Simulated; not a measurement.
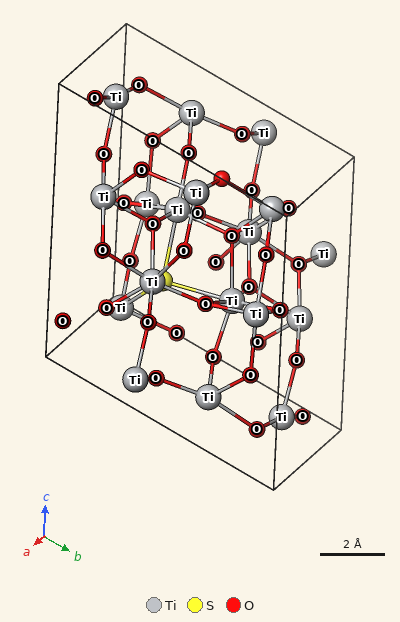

Fig. 1: The input geometry (ball-and-stick view of the cell of the calculation, seen slightly off an axis). An atom can appear more than once, as a periodic image.

# Run report: Ti₁₆SO₃₁ (charge −1), single-point calculation (part 1 of 3)

The run: single-point calculation of Ti₁₆SO₃₁ (defect cell, 48 atoms in the cell, total charge −1). Method and program: DFT PBE, scalar-relativistic, plane waves, PAW, spin-polarised.

The structure derives from an entry of the Crystallography Open Database.

Log:
```
Engine: dft, x86_64-unknown-linux-gnu
Pseudopotentials: kind: paw
Pseudopotential: Ti, paw, valence charge 12, recommended cutoff 420 eV (normal), Ti.paw
Pseudopotential: S, paw, valence charge 6, recommended cutoff 420 eV (normal), S.paw
Pseudopotential: O, paw, valence charge 6, recommended cutoff 420 eV (normal), O.paw
Functional definition: PBE
  parameter kappa = 0.804
  parameter beta = 0.06672455060314922
  exchange = pbe_x(kappa = kappa, mu = beta*pi^2/3)
  correlation = pbe_c(beta = beta)
Crystal: 48 atoms, lattice volume = 490.323 Å³
Basis set: ecut = 420 eV, 9621 PW (Γ), exchange–correlation on 120×120×120 points (8 copies of the dense FFT grid, shifted against one another)
Bands: 241, of which v1, the nominal top of the filled ones, is band 193 counted from 1 (192 counted from 0)
Symmetry: 1 space group operations
Space group: P1 (ITA 1), of the structure as read, at distance tolerance 7.9e-5 Å
Magnetic group: BNS 1.1 (UNI 1), of the structure as read, at distance tolerance 7.9e-5 Å
k-points: 8
Non-local potential: Ti, projectors of the file, l = 0: 3, l = 1: 2, l = 2: 3, l = 3: 1
Non-local potential: S, projectors of the file, l = 0: 2, l = 1: 2, l = 2: 2
Non-local potential: O, projectors of the file, l = 0: 2, l = 1: 2, l = 2: 1
PAW form: soft (Blöchl's): semilocal exchange-correlation on the pseudo side does not see the compensation charge
PAW one-centre angular grid: Ti, 590 points (default); XC on 64 Gauss nodes
PAW one-centre angular grid: S, 110 points (default); XC on 64 Gauss nodes
PAW one-centre angular grid: O, 110 points (default); XC on 64 Gauss nodes
Initial density: superposition of atomic densities (chi_scale 0.1, normalization cell, long waves kept (reshape's long-wave potential 0.14 eV rms))
Starting moments: Σ|m| = 0.8 μB on 4 of 48 sites
Initial wavefunctions: pseudopotential atomic-orbital guess
Functional: x = pbe(κ = 0.804, μ = 0.2195149727645171), c = pbe(β = 0.06672455060314922)
SCF iter   1: F=—  HF=-58539.130765 eV  |F-HF|=—  |Δ(HF+E_count)|=         —  Δρ=3.18e-2 (↑3.12e-2 ↓3.18e-2)  dr2=1.82e1  dr2_m=5.00e-2  M=0.150 μB ∫|m|=0.215 μB  β_m=0.30  ethr=3.10e-3  ⟨swp⟩=5.1  Hψ=13838  notcnv=0  defer=13
Mixer restart at iter 1: flushing history
preconditioner: auto → Kerker (q_TF=auto, 2.621 Å⁻¹)  [metal: Δε(μ)=0.008 eV  Ē_g=9.947 eV  σ=0.050 eV  W_gap=0.09  n_scr=154 (ndim 8)  ℏωp=26.9 eV  f_vac=0.000  D(μ)=22.08/eV (n_scr^D=180)]
spin=Collinear: Kerker preconditioning applied to the charge; magnetization (m = ρ↑ − ρ↓) channel mixes plain (no charge-response kernel on spin).
SCF iter   2: F=—  HF=-58537.843219 eV  |F-HF|=—  |Δ(HF+E_count)|=    1.29e0  Δρ=2.13e-2 (↑2.06e-2 ↓2.13e-2)  dr2=7.72e0  dr2_m=2.52e-2  M=0.167 μB ∫|m|=0.227 μB  β_m=0.49  ethr=3.10e-3  ⟨swp⟩=2.0  Hψ=4662  notcnv=0  defer=524
SCF iter   3: F=—  HF=-58538.494824 eV  |F-HF|=—  |Δ(HF+E_count)|=   6.52e-1  Δρ=1.07e-2 (↑1.05e-2 ↓1.07e-2)  dr2=3.07e0  dr2_m=4.01e-3  M=0.417 μB ∫|m|=0.459 μB  β_m=0.62  ethr=2.01e-3  ⟨swp⟩=2.1  Hψ=4192  notcnv=0  defer=524
SCF iter   4: F=—  HF=-58538.461798 eV  |F-HF|=—  |Δ(HF+E_count)|=   3.30e-2  Δρ=3.89e-3 (↑3.89e-3 ↓3.82e-3)  dr2=7.28e-1  dr2_m=2.69e-3  M=0.615 μB ∫|m|=0.677 μB  β_m=0.72  ethr=7.97e-4  ⟨swp⟩=2.0  Hψ=5914  notcnv=0  defer=500
SCF iter   5: F=—  HF=-58538.473439 eV  |F-HF|=—  |Δ(HF+E_count)|=   1.16e-2  Δρ=3.06e-3 (↑3.06e-3 ↓2.47e-3)  dr2=2.25e-1  dr2_m=1.86e-3  M=0.674 μB ∫|m|=0.781 μB  β_m=0.74  ethr=1.89e-4  ⟨swp⟩=2.9  Hψ=6675  notcnv=0  defer=475
SCF iter   6: F=—  HF=-58538.509917 eV  |F-HF|=—  |Δ(HF+E_count)|=   3.65e-2  Δρ=2.25e-3 (↑2.25e-3 ↓1.64e-3)  dr2=1.00e-1  dr2_m=1.45e-3  M=0.678 μB ∫|m|=0.814 μB  β_m=0.71  ethr=5.84e-5  ⟨swp⟩=2.0  Hψ=7247  notcnv=0  defer=479
SCF iter   7: F=—  HF=-58538.515018 eV  |F-HF|=—  |Δ(HF+E_count)|=   5.10e-3  Δρ=1.13e-3 (↑1.13e-3 ↓8.33e-4)  dr2=3.13e-2  dr2_m=3.60e-4  M=0.707 μB ∫|m|=0.856 μB  β_m=0.69  ethr=2.61e-5  ⟨swp⟩=2.0  Hψ=5587  notcnv=0  defer=479
SCF iter   8: F=—  HF=-58538.515499 eV  |F-HF|=—  |Δ(HF+E_count)|=   4.81e-4  Δρ=4.68e-4 (↑4.68e-4 ↓3.89e-4)  dr2=5.80e-3  dr2_m=5.78e-5  M=0.726 μB ∫|m|=0.888 μB  β_m=0.73  ethr=8.14e-6  ⟨swp⟩=2.0  Hψ=5625  notcnv=0  defer=479
SCF iter   9: F=—  HF=-58538.516127 eV  |F-HF|=—  |Δ(HF+E_count)|=   6.27e-4  Δρ=3.42e-4 (↑3.42e-4 ↓2.83e-4)  dr2=2.84e-3  dr2_m=2.40e-5  M=0.739 μB ∫|m|=0.909 μB  β_m=0.70  ethr=1.51e-6  ⟨swp⟩=2.0  Hψ=5421  notcnv=0  defer=479
SCF iter  10: F=—  HF=-58538.516048 eV  |F-HF|=—  |Δ(HF+E_count)|=   7.84e-5  Δρ=1.90e-4 (↑1.90e-4 ↓1.56e-4)  dr2=9.86e-4  dr2_m=1.95e-5  M=0.750 μB ∫|m|=0.925 μB  β_m=0.72  ethr=7.38e-7  ⟨swp⟩=2.0  Hψ=5418  notcnv=0  defer=479
SCF iter  11: F=—  HF=-58538.516115 eV  |F-HF|=—  |Δ(HF+E_count)|=   6.64e-5  Δρ=1.45e-4 (↑1.45e-4 ↓1.14e-4)  dr2=4.17e-4  dr2_m=3.16e-6  M=0.753 μB ∫|m|=0.933 μB  β_m=0.62  ethr=2.56e-7  ⟨swp⟩=2.0  Hψ=5403  notcnv=0  defer=479
SCF iter  12: F=—  HF=-58538.516081 eV  |F-HF|=—  |Δ(HF+E_count)|=   3.42e-5  Δρ=4.96e-5 (↑4.96e-5 ↓4.84e-5)  dr2=9.75e-5  dr2_m=3.32e-7  M=0.755 μB ∫|m|=0.937 μB  β_m=0.81  ethr=1.08e-7  ⟨swp⟩=2.0  Hψ=5121  notcnv=0  defer=479
SCF iter  13: F=—  HF=-58538.516102 eV  |F-HF|=—  |Δ(HF+E_count)|=   2.14e-5  Δρ=3.70e-5 (↑3.70e-5 ↓3.18e-5)  dr2=3.94e-5  dr2_m=1.87e-7  M=0.756 μB ∫|m|=0.938 μB  β_m=0.91  ethr=2.53e-8  ⟨swp⟩=2.0  Hψ=6701  notcnv=0  defer=479
SCF iter  14: F=—  HF=-58538.516104 eV  |F-HF|=—  |Δ(HF+E_count)|=   2.21e-6  Δρ=2.31e-5 (↑2.31e-5 ↓1.88e-5)  dr2=1.28e-5  dr2_m=8.09e-8  M=0.756 μB ∫|m|=0.939 μB  β_m=0.90  ethr=1.02e-8  ⟨swp⟩=2.0  Hψ=5419  notcnv=0  defer=479
SCF iter  15: F=—  HF=-58538.516106 eV  |F-HF|=—  |Δ(HF+E_count)|=   1.55e-6  Δρ=2.01e-5 (↑2.01e-5 ↓1.51e-5)  dr2=7.69e-6  dr2_m=7.58e-8  M=0.757 μB ∫|m|=0.940 μB  β_m=0.79  ethr=3.33e-9  ⟨swp⟩=2.0  Hψ=5580  notcnv=0  defer=479
SCF iter  16: F=—  HF=-58538.516105 eV  |F-HF|=—  |Δ(HF+E_count)|=   3.34e-7  Δρ=9.50e-6 (↑9.50e-6 ↓8.74e-6)  dr2=2.01e-6  dr2_m=1.12e-8  M=0.757 μB ∫|m|=0.940 μB  β_m=0.70  ethr=2.00e-9  ⟨swp⟩=2.0  Hψ=5400  notcnv=0  defer=479
SCF iter  17: F=—  HF=-58538.516105 eV  |F-HF|=—  |Δ(HF+E_count)|=   1.52e-7  Δρ=3.46e-6 (↑3.46e-6 ↓2.57e-6)  dr2=2.81e-7  dr2_m=3.38e-9  M=0.757 μB ∫|m|=0.939 μB  β_m=0.73  ethr=5.23e-10  ⟨swp⟩=2.0  Hψ=5395  notcnv=0  defer=479
SCF iter  18: F=—  HF=-58538.516105 eV  |F-HF|=—  |Δ(HF+E_count)|=   6.00e-8  Δρ=3.57e-6 (↑3.57e-6 ↓2.30e-6)  dr2=2.21e-7  dr2_m=4.67e-9  M=0.756 μB ∫|m|=0.939 μB  β_m=0.63  ethr=7.31e-11  ⟨swp⟩=2.0  Hψ=5405  notcnv=0  defer=479
SCF iter  19: F=—  HF=-58538.516105 eV  |F-HF|=—  |Δ(HF+E_count)|=  8.00e-10  Δρ=1.12e-6 (↑1.12e-6 ↓8.40e-7)  dr2=4.00e-8  dr2_m=7.34e-10  M=0.756 μB ∫|m|=0.939 μB  β_m=0.81  ethr=5.73e-11  ⟨swp⟩=2.1  Hψ=4998  notcnv=0  defer=479
SCF iter  20: F=-58538.516105 eV  HF=-58538.516105 eV  |F-HF|=2.09e-8  |Δ(HF+E_count)|=   8.00e-9  Δρ=1.15e-6 (↑1.15e-6 ↓8.45e-7)  dr2=2.58e-8  dr2_m=3.46e-10  M=0.756 μB ∫|m|=0.939 μB  ethr=1.04e-11  ⟨swp⟩=7.2  Hψ=14998  notcnv=0
SCF 1 converged in 20 iterations: F = -58538.516105 eV  dr2 = 2.58e-8
  greatest PAW one-centre occupation: 0.999 electrons in one spin orbital (limit 2), on the Ti atom at site 2 (counted from 0), in its partial waves of l = 0
```

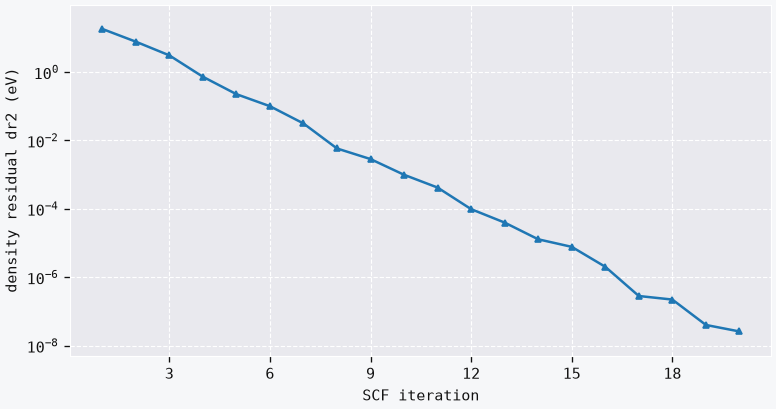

Fig. 2: Convergence of the self-consistent field: density residual dr2 against the SCF iteration. The residual falls at every step.

```
SCF converged after 20 iterations
Magnetization: 0.7564 μB (192.8782 up, 192.1218 down)
Absolute magnetization: 0.9395 μB (∫|ρ↑−ρ↓|, with the PAW one-centre terms)
Spin contamination: 0.0050 ħ² per cell (⟨S²⟩ above its minimum at these occupations)
Per-site moments (μB) at R_I (Å): [(0.06332159655619356, 0.7676591926719788), (0.028758406333339568, 0.7669493245487418), (0.031210153345582737, 0.7668457398882355), (0.031032393868278562, 0.7735469260495218), (0.03582731429554496, 0.7683477928373424), (0.020997552724214674, 0.7536734657465181), (0.0433048755296081, 0.7670958402907017), (0.029411239662205994, 0.7711040676238076), (0.03975714232820673, 0.7697438237013114), (0.023836832652365556, 0.7593711755536902), (0.01966389926247078, 0.7656434098120021), (0.04724063250528752, 0.7624647469638716), (0.02278730573224086, 0.7655803996112063), (0.03986115730071848, 0.7701336093776336), (0.040081231481005904, 0.7586943929857749), (0.035270734428732124, 0.7625054437818335), (-0.00378115080317673, 0.937910752452411), (-0.001856791895756203, 0.7778202210134135), (-0.0016504056642879664, 0.7668457398882355), (-0.002396720103173396, 0.7735469260495218), (-0.002580399361318901, 0.7753179211308896), (-0.0022048024818104167, 0.7702201812096076), (-0.0024887752847897885, 0.7670958402907017), (-0.0027577895854993613, 0.7711040676238076), (-0.0025549444042136113, 0.7683477928373424), (-0.0014237564526709916, 0.7536734657465181), (-0.0045757747458296805, 0.7731642008769741), (-0.002073512720464458, 0.7722777414695459), (-0.002313781198411547, 0.7669493245487418), (-0.0027101163843045117, 0.7676591926719788), (-0.0023401437818048906, 0.773630530830443), (-0.0019446322538593309, 0.7695585729425234), (-0.00450787524438653, 0.7774778189745004), (-0.001713397627948723, 0.7752065016853479), (-0.0012551347201527627, 0.7683538923803648), (-0.0034833563795802903, 0.7646375429817296), (-0.002603579139856831, 0.7655803996112063), (-0.0020288998812177323, 0.7701336093776336), (-0.002382767395002237, 0.7586943929857749), (-3.560287155836993e-5, 0.7689725153455017), (-0.002434229602353701, 0.7748142687658104), (-0.0029231040808905917, 0.7764249474150413), (-0.0030434478567829704, 0.7845252806299932), (-0.0018161360433851688, 0.7625054437818335), (-0.002467505848599356, 0.7593711755536902), (-0.0034231047535215804, 0.7697438237013114), (-0.00254028948682266, 0.7624647469638716), (-0.0012662725495866949, 0.7656434098120021)]
Free energy (F): -58538.516105 eV
Harris-Foulkes:  -58538.516105 eV  (|F-HF|=2.09e-8)
Internal energy: -58538.491017 eV  (E = F + TS)
E sigma→0 (E₀):  -58538.503561 eV
Entropy (-TS):   -0.025089 eV (-0.523 meV/atom)
Fermi energy:    12.113226 eV
--- Per-component energies (eV) ---
  E_band       = -2839.957672
  E_kinetic    = 9961.205475
  E_local      = -23684.616837  (includes V_loc(G=0)·N_el)
  E_nonlocal   = 1570.403046
  E_hartree    = 9057.869821
  E_xc         = -3982.968070
  E_vxc        = -5009.476812  (∫ρ·V_xc dr)
  E_paw        = -22231.155919  (= ΣΔE_a)
  E_vpaw       = -3793.290669  (= ΣTr[D̂ρ^β])
  E_aug_tail   = 0.077816  (compensation charges beyond the density's cutoff)
  E_ewald      = -29229.306349
  E_smearing   = -0.025089  (= −TS)
  E_closure    = -0.000000  (closes the sum)
  E_deformation_potential = -19.512227  (in the stress; not in F)
  Σ components = -58538.516105   (vs F -58538.516105, Δ=0.00e0)
--- Forces (eV/Å), atoms counted from 1 ---
  atom   1  Ti    -0.00336032    -0.10292748    -0.01706900
  atom   2  Ti     0.03502165    -0.05574610     0.08583995
  atom   3  Ti     0.00591424    -0.12565216     0.03926592
  atom   4  Ti     0.04732380    -0.04436433    -0.01299670
  atom   5  Ti    -0.09287986    -0.03725076    -0.03533430
  atom   6  Ti    -0.04503092     0.12952802    -0.04426763
  atom   7  Ti     0.09889911     0.05067122    -0.05443943
  atom   8  Ti     0.03929432     0.00536920     0.08952380
  atom   9  Ti    -0.00941111     0.00287089    -0.07266864
  atom  10  Ti     0.03655047     0.07672130    -0.00802977
  atom  11  Ti    -0.06433579     0.07689668    -0.02488070
  atom  12  Ti    -0.03514085     0.25067351     0.26799005
  atom  13  Ti    -0.03701693    -0.05288246    -0.04428171
  atom  14  Ti     0.02055666    -0.08578424     0.06737917
  atom  15  Ti    -0.04055058    -0.06171845     0.10158953
  atom  16  Ti     0.08137000     0.06083352    -0.06235952
  atom  17  S      0.01786424    -0.02777330     0.01902095
  atom  18  O     -0.05662888    -0.08291006    -0.01076664
  atom  19  O     -0.01914095     0.05310067    -0.06843622
  atom  20  O     -0.07532090    -0.00311166    -0.08826543
  atom  21  O      0.19544765     0.13250953    -0.06263607
  atom  22  O      0.02646378     0.00117851    -0.02512712
  atom  23  O     -0.01500222    -0.03649370    -0.00476199
  atom  24  O      0.00758739     0.00867662    -0.00133894
  atom  25  O     -0.00213572    -0.01116553     0.03251381
  atom  26  O     -0.04168138    -0.00498665     0.01668269
  atom  27  O     -0.07432487     0.02549413     0.14527354
  atom  28  O     -0.04530455     0.04133989    -0.00830039
  atom  29  O      0.03308630    -0.01873473     0.04058612
  atom  30  O     -0.01191655     0.07540172    -0.04078052
  atom  31  O      0.04426089    -0.02672526     0.05828435
  atom  32  O      0.00370814     0.00633825    -0.00641269
  atom  33  O     -0.01809185     0.05072982     0.02722474
  atom  34  O      0.06036267     0.02845073     0.01992715
  atom  35  O      0.08276986     0.00883063     0.07127586
  atom  36  O     -0.02425323    -0.07002986    -0.03550150
  atom  37  O     -0.02976984    -0.01711244     0.03580443
  atom  38  O     -0.00414192    -0.00255597    -0.01232228
  atom  39  O      0.03587946     0.03896149    -0.04329203
  atom  40  O     -0.15473458    -0.23994777    -0.08795391
  atom  41  O      0.08768218    -0.02624684     0.00100117
  atom  42  O      0.06419642    -0.02937483    -0.11677568
  atom  43  O      0.07039111    -0.00304658    -0.02778669
  atom  44  O     -0.06161983     0.05855675     0.03579028
  atom  45  O     -0.04896162     0.01184641    -0.04137511
  atom  46  O     -0.02280135    -0.01237650    -0.03483961
  atom  47  O      0.00273694    -0.01467583     0.02038147
  atom  48  O     -0.06381684    -0.00138281    -0.08235637
  max |Σ_I F_I| component: 6.17e-6 eV/Å
--- Band table (eV; the first three rows and the last of 16) ---
  k-point 0 ↑: bands = ["-46.9387", "-46.9349", "-46.9233", "-46.9192", "-46.8994", "-46.8982", "-46.8789", "-46.8670", "-46.8652", "-46.8497", "-46.8300", "-46.8092", "-46.7789", "-46.7727", "-46.5903", "-46.5635", "-23.3718", "-23.3266", "-23.3216", "-23.3130", "-23.3022", "-23.2977", "-23.2969", "-23.2848", "-23.2735", "-23.2691", "-23.2555", "-23.2489", "-23.2332", "-23.2271", "-23.2106", "-23.2036", "-23.1986", "-23.1881", "-23.1782", "-23.1746", "-23.1666", "-23.1659", "-23.1592", "-23.1505",
      "-23.1461", "-23.1352", "-23.1295", "-23.1284", "-23.1230", "-23.1108", "-23.1052", "-23.1009", "-23.0952", "-23.0899", "-23.0849", "-23.0711", "-23.0652", "-23.0600", "-23.0514", "-23.0477", "-23.0433", "-23.0004", "-22.9394", "-22.8959", "-22.8891", "-22.8797", "-22.8591", "-22.8392", "-8.5574", "-7.7757", "-7.7547", "-7.5216", "-7.5193", "-7.4621", "-7.4409", "-7.4014", "-7.3465", "-7.3435", "-7.3225", "-7.2846", "-7.2432", "-7.2329", "-7.1313", "-7.0646",
      "-7.0126", "-6.9951", "-6.9930", "-6.9363", "-6.9183", "-6.9124", "-6.9006", "-6.8803", "-6.8595", "-6.8566", "-6.8200", "-6.7928", "-6.6749", "-6.6536", "-6.5888", "-1.3201", "4.1927", "4.3568", "4.5699", "4.6323", "4.7534", "4.8075", "4.8331", "4.8481", "4.8937", "4.9205", "4.9248", "4.9549", "5.0558", "5.1120", "5.1180", "5.1362", "5.1944", "5.2306", "5.2368", "5.2992", "5.3201", "5.3956", "5.4464", "5.4561",
      "5.5764", "5.5885", "5.6498", "5.6669", "5.7279", "5.8801", "6.0732", "6.1413", "6.1635", "6.2085", "6.2258", "6.2818", "6.3345", "6.3506", "6.3822", "6.4292", "6.4826", "6.4909", "6.5482", "6.6303", "6.6918", "6.7396", "6.7549", "6.7753", "6.8161", "6.8557", "6.8860", "6.9096", "6.9509", "6.9844", "7.0175", "7.0407", "7.0433", "7.1123", "7.2189", "7.3322", "7.3785", "7.3926", "7.4466", "7.5068",
      "7.5723", "7.5887", "7.6786", "7.7220", "7.7319", "7.7508", "7.8251", "7.9066", "7.9269", "8.0352", "8.1058", "8.1381", "8.2812", "8.3611", "8.4457", "8.6513", "8.6881", "8.7222", "8.7654", "8.7768", "8.7932", "8.8120", "8.8302", "8.8340", "8.8721", "8.9040", "8.9395", "9.1623", "9.1935", "9.5249", "9.8071", "10.1414", "12.0876", "12.1562", "12.2070", "12.2229", "12.2433", "12.2817", "12.2991", "12.3260",
      "12.3661", "12.3925", "12.4008", "12.4165", "12.4450", "12.4739", "12.5011", "12.5158", "12.5758", "12.6433", "12.7113", "12.8038", "12.9112", "12.9749", "13.0304", "13.0381", "13.0676", "13.1034", "13.1318", "13.1816", "13.2013", "13.2296", "13.2418", "13.2716", "13.3051", "13.4095", "13.4928", "13.5080", "13.5340", "13.5518", "13.5674", "13.5852", "13.6768", "13.7233", "13.7802", "13.8337", "13.8606", "13.8964", "13.9830", "14.1350",
      "14.6137"]
```

Time and hardware: a run of the calculation behind this (48 atoms in its input) took 4.3 min of wall time on 4 threads of AMD EPYC 7R43 (Zen 3), with a peak memory of 3.4 GiB. Command: `dft run input.yaml --threads 4 --pin off --max-ram 10240MiB --backend cpu --events-out ev --progress --plain --runs-dir out`. The host was shared, so the time is rough. The program was a development build.
